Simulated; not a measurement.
## Run report: HF, geometry relaxation

System: HF.
Method: RKS PBE0-D4/def2-TZVP.

Figures and captions count atoms from 1; the log counts them from 0 in places.

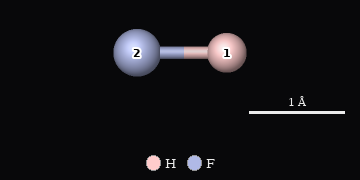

The starting structure (ball-and-stick view, seen on its broad side; atoms are numbered from 1 in the order of the input).

Key numbers:

- outcome: converged
- total energy: −2731.8032 eV
- mean-field energy: −2731.8017 eV
- dispersion energy: −0.0015 eV
- SCF solution under orbital rotations: stable
- largest force (length of the vector) at the end: under 0.001 eV/Å
- dipole moment: 1.93 D
- hardware: 8 threads of Arm Neoverse V1, 23 GiB of memory available, shared host
- peak memory: 0.47 GiB

Input:
```yaml
crystal:
  periodic: [false, false, false]
  atoms:
    - {symbol: H, position_ang: [-0.355782, 1.806252, -1.167467]}
    - {symbol: F, position_ang: [0.273648, 1.870807, -1.867727]}
basis:
  gaussian: {orbitals: def2-TZVP}
hamiltonian: {xc: pbe0, dispersion: d4}
relax: {f_tol: 0.005, max_steps: 200}
```

Run as:
```bash
dft run in.yaml --threads 8 --pin off --events-out ev --progress --plain --max-ram 19148MiB
```

The program's output:
```
Functional definition: PBE0
  name "PBE0"
  cite "Adamo & Barone, J. Chem. Phys. 110, 6158 (1999) doi:10.1063/1.478522"
  cite "Perdew, Burke & Ernzerhof, Phys. Rev. Lett. 77, 3865 (1996) doi:10.1103/PhysRevLett.77.3865"
  parent pbe
  parameter a = 0.25
  parameter kappa = 0.804
  parameter beta = 0.06672455060314922
  exchange = (1 - a)*pbe_x(kappa = kappa, mu = beta*pi^2/3) + a*exact_x
  correlation = pbe_c(beta = beta)
200 factors; their error is unknown
mean field evaluation 1: about -2730.4021 eV, gradient 3.1e1 eV
mean field evaluation 2: about -2729.0515 eV, gradient 4.6e1 eV
mean field evaluation 4: about -2731.7729 eV, gradient 1.4e-1 eV
mean field evaluation 8: about -2731.7856 eV, gradient 1.1e-2 eV
mean field -2731.78555248 eV, -100.3912673828 hartree, gradient 6.8e-6 eV, S^2 0.000000; 0 other end points of the search recorded, 0 dependent functions left out
the calculation of the forces begins
reference -2731.78556125 eV, -100.3912677053 hartree; 5, 5 occupied and 32, 32 virtual orbitals, 200 factors
relax step   1: F+E_penalty+E_count = -2731.78707354 eV  Δ(F+E_penalty+E_count) = +0.000e0 eV  max|allowed force component| = 9.813e-1 eV/Å  Δτ_max = 0.0000 Å  (21 SCF iters, accepted)
these checks for a lower state are left out or cut short: starts, cluster_reference, orbital_swaps, neighbouring_geometries, increment
200 factors; their error is unknown
mean field evaluation 16: about -2731.7882 eV, gradient 3.7e-3 eV
mean field -2731.80091215 eV, -100.3918318405 hartree, gradient 2.4e-5 eV, S^2 0.000000; 0 other end points of the search recorded, 0 dependent functions left out
the calculation of the forces begins
reference -2731.80092067 eV, -100.3918321534 hartree; 5, 5 occupied and 32, 32 virtual orbitals, 200 factors
relax step   2: F+E_penalty+E_count = -2731.80242713 eV  Δ(F+E_penalty+E_count) = -1.535e-2 eV  max|allowed force component| = 2.264e-1 eV/Å  Δτ_max = 0.0093 Å  (25 SCF iters, accepted)
these checks for a lower state are left out or cut short: starts, cluster_reference, orbital_swaps, neighbouring_geometries, increment
200 factors; their error is unknown
mean field -2731.80169689 eV, -100.3918606792 hartree, gradient 2.5e-5 eV, S^2 0.000000; 0 other end points of the search recorded, 0 dependent functions left out
the calculation of the forces begins
reference -2731.80170533 eV, -100.3918609891 hartree; 5, 5 occupied and 32, 32 virtual orbitals, 200 factors
relax step   3: F+E_penalty+E_count = -2731.80321008 eV  Δ(F+E_penalty+E_count) = -7.830e-4 eV  max|allowed force component| = 1.459e-2 eV/Å  Δτ_max = 0.0027 Å  (25 SCF iters, accepted)
these checks for a lower state are left out or cut short: starts, cluster_reference, orbital_swaps, neighbouring_geometries, increment
200 factors; their error is unknown
mean field evaluation 32: about -2731.7890 eV, gradient 2.0e-5 eV
mean field -2731.80169953 eV, -100.3918607762 hartree, gradient 2.5e-5 eV, S^2 0.000000; 0 other end points of the search recorded, 0 dependent functions left out
the calculation of the forces begins
reference -2731.80170797 eV, -100.3918610863 hartree; 5, 5 occupied and 32, 32 virtual orbitals, 200 factors
relax step   4: F+E_penalty+E_count = -2731.80321287 eV  Δ(F+E_penalty+E_count) = -2.783e-6 eV  max|allowed force component| = 5.144e-3 eV/Å  Δτ_max = 0.0002 Å  (25 SCF iters, accepted)
these checks for a lower state are left out or cut short: starts, cluster_reference, orbital_swaps, neighbouring_geometries, increment
200 factors; their error is unknown
mean field -2731.80169997 eV, -100.3918607921 hartree, gradient 2.5e-5 eV, S^2 0.000000; 0 other end points of the search recorded, 0 dependent functions left out
the calculation of the forces begins
reference -2731.80170840 eV, -100.3918611022 hartree; 5, 5 occupied and 32, 32 virtual orbitals, 200 factors
relax step   5: F+E_penalty+E_count = -2731.80321326 eV  Δ(F+E_penalty+E_count) = -3.961e-7 eV  max|allowed force component| = 3.170e-6 eV/Å  Δτ_max = 0.0001 Å  (25 SCF iters, accepted)
200 factors; their error is unknown
mean field evaluation 64: about -2731.8017 eV, gradient 1.7e-4 eV
```

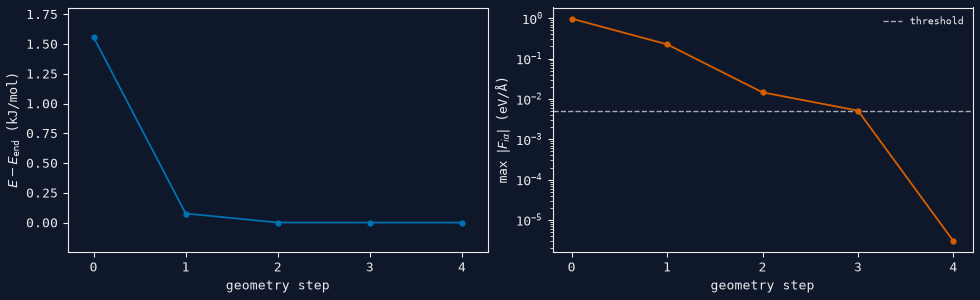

Progress of the relaxation, step by step (the first geometry is step 0 here and step 1 in the log). The largest moves after the best rigid fit, 0.012 Å, are those of H1 and F2. Largest moves by element: F 0.012 Å, H 0.012 Å. Among the contacts that change: H1–F2 0.944 → 0.920 Å. After 4 geometry steps the energy has fallen by 1.56 kJ/mol. The largest force component goes from 0.98 to under 0.0001 eV/Å. (Atoms are counted from 1 in the order of the input.)

```
mean field -2731.80169997 eV, -100.3918607921 hartree, gradient 2.5e-5 eV, S^2 0.000000; 1 other end points of the search recorded, 0 dependent functions left out
the calculation of the forces begins
reference -2731.80170840 eV, -100.3918611022 hartree; 5, 5 occupied and 32, 32 virtual orbitals, 200 factors
Total energy: -2731.80322170 eV, -100.3919167147 hartree
Atom 0 at    -0.347871     1.807063    -1.176268 Å, force     0.000003     0.000000    -0.000003 eV/Å
Atom 1 at     0.265737     1.869996    -1.858926 Å, force    -0.000003    -0.000000     0.000003 eV/Å
Dipole moment:    -0.267321    -0.027417     0.297402 e Å
```

Trajectory as extended XYZ (Å, eV, eV/Å), 5 frames, from step=1 to step=5:
```
2
Properties=species:S:1:pos:R:3:forces:R:3 step=1 energy=-2731.78707
H    -0.3558    1.8063   -1.1675    0.8820   0.0905  -0.9813
F     0.2736    1.8708   -1.8677   -0.8820  -0.0905   0.9813
2
Properties=species:S:1:pos:R:3:forces:R:3 step=2 energy=-2731.80243
H    -0.3496    1.8069   -1.1744    0.2035   0.0209  -0.2264
F     0.2674    1.8702   -1.8608   -0.2035  -0.0209   0.2264
2
Properties=species:S:1:pos:R:3:forces:R:3 step=3 energy=-2731.80321
H    -0.3478    1.8071   -1.1764   -0.0131  -0.0013   0.0146
F     0.2656    1.8700   -1.8588    0.0131   0.0013  -0.0146
2
Properties=species:S:1:pos:R:3:forces:R:3 step=4 energy=-2731.80321
H    -0.3479    1.8071   -1.1762    0.0046   0.0005  -0.0051
F     0.2658    1.8700   -1.8590   -0.0046  -0.0005   0.0051
2
Properties=species:S:1:pos:R:3:forces:R:3 step=5 energy=-2731.80321
H    -0.3479    1.8071   -1.1763    0.0000   0.0000   0.0000
F     0.2657    1.8700   -1.8589    0.0000   0.0000   0.0000
```

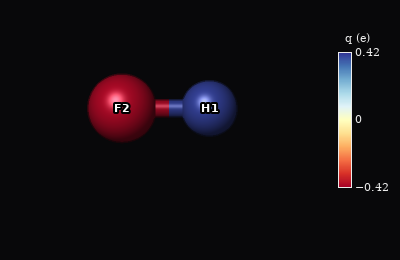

Mulliken charges, as the colour of each atom (ball-and-stick view, seen at a tilt; atoms are numbered from 1 in the order of the input; Mulliken charges depend strongly on the basis). By element: H +0.40 and F −0.40 e.

Time and hardware: the PBE0-D4/def2-TZVP relaxation behind this (2 atoms in its input) took 0.5 s on 8 threads of Arm Neoverse V1. The machine was shared, and the program was a development build.
